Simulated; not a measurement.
# NaNiO₂: which moments are parallel?

NaNiO₂, monoclinic, space group C2/c (No. 15). Collinear spins, LDA+U. Red arrows stand for moments up, blue ones for moments down; the arrows' direction in space is only a way to draw them. Other atoms are drawn small. Thin lines mark a cell that repeats in the calculation.

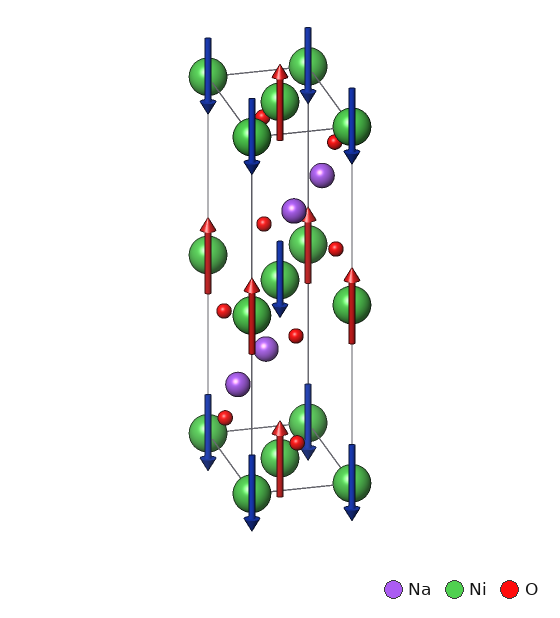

The Ni atoms carry 0.97 μB each, as the program attributes them to the atoms. Weaker moments, up to 0.14 μB on O, have no arrow. Counted once each, as many moments point up as down, so the order is antiferromagnetic; the picture shows some atoms more than once. Seen from any one Ni atom, of the 4 Ni at 2.96 Å, 2 are parallel and 2 antiparallel; both Ni at 3.04 Å are antiparallel; both Ni at 5.10 Å are antiparallel. Whether this order is the lowest in energy takes runs of other orders to tell.

Measured cost: 45 s on 4 threads of Arm Neoverse V2, shared host (SCF, LDA+U, spin-polarised, NaNiO2, 16 atoms, k-mesh 10×5×4, cutoff 420 eV).
